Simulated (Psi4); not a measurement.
# COF2 (carbonyl fluoride) at wB97X/aug-cc-pVDZ

What is the vertical singlet–triplet gap of COF2 (carbonyl fluoride) at wB97X/aug-cc-pVDZ? 

The calculation is run with Psi4 1.11.

2 further runs of the same task are left out: 2 that didn't finish.

**Experimental background.**

From NIST CCCBDB, for the gas: dipole moment 0.95 D.

The results are compared with them further down.

### 1 Starting point

The species is COF2 (4 atoms), meant as a singlet with charge 0. As SMILES, `O=C(F)F`. The coordinates come from a PBE0-D4/def2-TZVP relaxation.

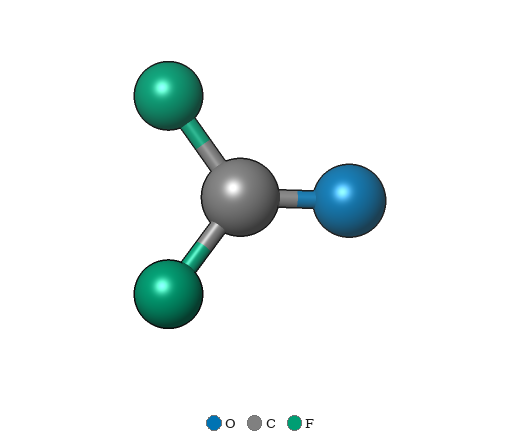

Viewed from a chosen angle; oxygen blue, carbon grey, fluorine teal.

### 2 Energy and forces at wB97X/aug-cc-pVDZ

Contents of calc.in:

```
memory 2200 MB

molecule {
  0 1
  O     -1.242660    -0.157400     0.153910
  C     -0.091830    -0.011630     0.011370
  F      0.845490    -0.826670     0.424670
  F      0.488990     0.995700    -0.589960
  symmetry c1
}

set puream true
set e_convergence 1e-09
set d_convergence 1e-08
set scf_type pk
set dft_radial_points 99
set dft_spherical_points 590

gradient("wb97x/aug-cc-pVDZ")
print_variables()
```

Run with:

```sh
$ psi4 -n 1 calc.in calc.out
```

calc.out:

```text
[...]
  Running in c1 symmetry.
[...]
  Nuclear repulsion =  120.136422940772235
[...]
  Multiplicity = 1
[...]
  Nalpha       = 16
  Nbeta        = 16
[...]
    Number of basis functions: 92
[...]
   @RKS iter   1:  -312.82964701918019   -2.93689e-01   7.29014e-03 ADIIS/DIIS
[...]
   @RKS iter  11:  -312.98994595096190   -3.01270e-12   4.02549e-09 DIIS
[...]
    Orbital Energies [Eh]
    ---------------------
    Doubly Occupied:
       1A    -24.852920     2A    -24.852916     3A    -19.274534
       4A    -10.545436     5A     -1.484507     6A     -1.409675
       7A     -1.256422     8A     -0.829871     9A     -0.756760
      10A     -0.710411    11A     -0.677845    12A     -0.605239
      13A     -0.598811    14A     -0.583901    15A     -0.519819
      16A     -0.476051
[...]
  @RKS Final Energy:  -312.98994595096190
   => Energetics <=
    Nuclear Repulsion Energy =            120.1364229407722348
    One-Electron Energy =                -670.4299940927202215
    Two-Electron Energy =                 262.5201863560992024
    DFT Exchange-Correlation Energy =     -25.2165611551131619
    Empirical Dispersion Energy =           0.0000000000000000
    VV10 Nonlocal Energy =                  0.0000000000000000
    Total Energy =                       -312.9899459509618964
[...]
 Multipole Moments:
 ------------------------------------------------------------------------------------
     Multipole            Electronic (a.u.)      Nuclear  (a.u.)        Total (a.u.)
 ------------------------------------------------------------------------------------
 L = 1.  Multiply by 2.5417464519 to convert [e a0] to [Debye]
 Dipole X            :          1.5707198           -1.1401014            0.4306185
 Dipole Y            :          0.1989612           -0.1444089            0.0545523
 Dipole Z            :         -0.1945499            0.1412094           -0.0533406
 Magnitude           :                                                    0.4373253
[...]
  -Total Gradient:
     Atom            X                  Y                   Z
    ------   -----------------  -----------------  -----------------
       1        0.015322282114     0.001940758239    -0.001897696127
       2       -0.001415308217    -0.000176907925     0.000173782870
       3       -0.008607820293     0.007647111512    -0.003887440427
       4       -0.005273430632    -0.009407709756     0.005608171426
[...]
```

Run time: 59 s. Hardware: 1 thread of Intel Xeon at 2.50GHz (Skylake/Cascade Lake), shared host; peak memory 1 GiB.

### 3 The triplet: a single-point energy at U-wB97X/aug-cc-pVDZ

Contents of job.json:

```json
{
 "schema_name": "qcschema_input",
 "schema_version": 1,
 "molecule": {
  "schema_name": "qcschema_molecule",
  "schema_version": 2,
  "symbols": ["O", "C", "F", "F"],
  "geometry": [-2.34828707, -0.29744289, 0.29084775, -0.17353355, -0.02197751, 0.02148619, 1.59774454, -1.5621799, 0.80250999, 0.92405718, 1.8816003, -1.11486282],
  "molecular_charge": 0,
  "molecular_multiplicity": 3,
  "fix_symmetry": "c1"
 },
 "driver": "energy",
 "model": {
  "method": "wb97x",
  "basis": "aug-cc-pVDZ"
 },
 "keywords": {
  "reference": "uks",
  "puream": true,
  "e_convergence": 1e-09,
  "d_convergence": 1e-08,
  "scf_type": "pk",
  "dft_radial_points": 99,
  "dft_spherical_points": 590,
  "maxiter": 100,
  "scf_properties": ["LOWDIN_CHARGES", "DIPOLE", "MAYER_INDICES"]
 }
}
```

Run with:

```sh
$ psi4 --qcschema job.json -n 1 --memory 2200MB
```

stdout:

```text
[...]
  Running in c1 symmetry.
[...]
  Nuclear repulsion =  120.136422958684221
[...]
  Multiplicity = 3
[...]
  Nalpha       = 17
  Nbeta        = 15
[...]
    Number of basis functions: 92
[...]
   @UKS iter   1:  -312.64643863113497   -1.10481e-01   4.47308e-03 DIIS/ADIIS
[...]
   @UKS iter  15:  -312.74095120134569   -1.30740e-12   2.75933e-09 DIIS
[...]
   @S^2 Observed:                2.006242740E+00
[...]
    Orbital Energies [Eh]
    ---------------------
    Alpha Occupied:
       1A    -24.826932     2A    -24.826929     3A    -19.367503
       4A    -10.436733     5A     -1.460373     6A     -1.383394
       7A     -1.332809     8A     -0.812507     9A     -0.756080
      10A     -0.718334    11A     -0.708938    12A     -0.607918
      13A     -0.601146    14A     -0.587459    15A     -0.579743
      16A     -0.551073    17A     -0.225060
    Alpha Virtual:
      18A      0.068292    19A      0.099659    20A      0.102200
      21A      0.102365    22A      0.206988    23A      0.216169
      24A      0.230763    25A      0.232797    26A      0.271434
[...]
  @UKS Final Energy:  -312.74095120134569
   => Energetics <=
    Nuclear Repulsion Energy =            120.1364229586842214
    One-Electron Energy =                -670.4270998359293117
    Two-Electron Energy =                 262.8061787202374262
    DFT Exchange-Correlation Energy =     -25.2564530443380129
    Empirical Dispersion Energy =           0.0000000000000000
    VV10 Nonlocal Energy =                  0.0000000000000000
    Total Energy =                       -312.7409512013456947
[...]
 Multipole Moments:
 ------------------------------------------------------------------------------------
     Multipole            Electronic (a.u.)      Nuclear  (a.u.)        Total (a.u.)
 ------------------------------------------------------------------------------------
 L = 1.  Multiply by 2.5417464519 to convert [e a0] to [Debye]
 Dipole X            :          0.9096839           -1.1401014           -0.2304175
 Dipole Y            :          0.1152298           -0.1444089           -0.0291791
 Dipole Z            :         -0.1126734            0.1412094            0.0285360
 Magnitude           :                                                    0.2340041
[...]
```

The result, in JSON:

```text
{
 "driver": "energy",
 "model": {
  "method": "wb97x",
  "basis": "aug-cc-pVDZ"
 },
 "success": true,
 "return_result": -312.7409512013457,
 "properties": {
  "calcinfo_nbasis": 92,
  "calcinfo_nmo": 92,
  "calcinfo_nalpha": 17,
  "calcinfo_nbeta": 15,
  "calcinfo_natom": 4,
  "nuclear_repulsion_energy": 120.13642295868422,
  "return_energy": -312.7409512013457,
  "scf_one_electron_energy": -670.4270998359293,
  "scf_two_electron_energy": 262.8061787202374,
  "scf_xc_energy": -25.256453044338013,
  "scf_dipole_moment": [-0.2304174573033324, -0.029179060256576905, 0.02853599261343165],
  "scf_total_energy": -312.7409512013457,
  "scf_iterations": 15
 }
}
```

It took 51 s on 1 thread of Intel Xeon at 2.50GHz (Skylake/Cascade Lake), shared host; peak memory 1 GiB.

### 4 What came out

At wB97X/aug-cc-pVDZ:

```
                                        quantity          value
                           singlet: total energy  -312.98995 Eh
                          singlet: dipole moment         1.11 D
                            singlet: HOMO energy      -12.95 eV
                            singlet: LUMO energy        1.84 eV
                          singlet: HOMO–LUMO gap       14.79 eV
               singlet: largest force on an atom     0.800 eV/Å
                           triplet: total energy  -312.74095 Eh
                          triplet: dipole moment         0.59 D
     triplet: HOMO energy (highest over α and β)       -6.12 eV
      triplet: LUMO energy (lowest over α and β)       -4.77 eV
                                   triplet: ⟨S²⟩          2.006
vertical energy of the triplet above the singlet       6.775 eV
```

What this shows: At this shape the triplet lies 6.78 eV (654 kJ/mol) above the singlet. The largest force (singlet) is 0.80 eV/Å: the shape isn't a stationary point for this species at this level. At wB97X/aug-cc-pVDZ: Experiment gives 0.95 D for the dipole moment (NIST CCCBDB), so the computed value is 0.16 D (17 %) too high.
